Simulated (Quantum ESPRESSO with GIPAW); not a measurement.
# Chemical-shift anisotropy of ³¹P in RbH₂PO₄

RbH₂PO₄, tetragonal, space group I4̄2d (No. 122). The magnetic shielding tensors come from a GIPAW calculation (PBEsol, Quantum ESPRESSO), after the atoms had been relaxed in the given cell. Shifts (zero: 85 % H₃PO₄ in water) follow from the shieldings by a line fitted to 5 measured values of other solids, which scatter about it by 0.8 ppm. The plot shows what the P site would give in a powder that doesn't spin, from the shielding tensor alone; couplings to other nuclei are left out, and 0.47 ppm of broadening is added. The tensor is scaled by the slope of the line, as the shift is.

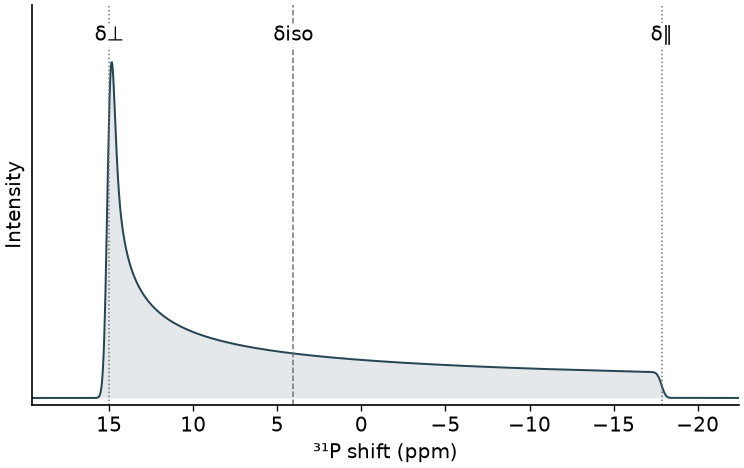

Each P atom has four O at 1.56 Å, none of them bridging. Two of the three principal shifts coincide, so the pattern has one high edge at δ⊥ = 15.0 ppm, where the field lies across the unique axis, and runs out at δ∥ = −17.9 ppm, where it lies along it. Far more crystallites have the axis across the field than along it, which is why the edge at δ⊥ is the high one. The span is 32.9 ppm and the skew 1.00. Fast spinning at the magic angle would gather all this into one line at the mean, 4.1 ppm. The structure is taken as given: this run doesn't tell whether it is the form that the compound takes at room conditions.

Measured cost of this study's runs, whether or not they are used above (PBEsol, RbPH2O4, 16 atoms, k-mesh 3×3×3, cutoff 55 Ry), all on 4 MPI ranks of Arm Neoverse V1, shared host:

| program | run | wall time |
| --- | --- | --- |
| Quantum ESPRESSO | SCF | 2.3 min |
| Quantum ESPRESSO's gipaw.x | NMR shieldings | 8.7 min |

Each time is that of one step. Some steps read the files of earlier runs, which need not all be listed here.

[This study's Quantum ESPRESSO runs used a patched development version (8.0dev).]
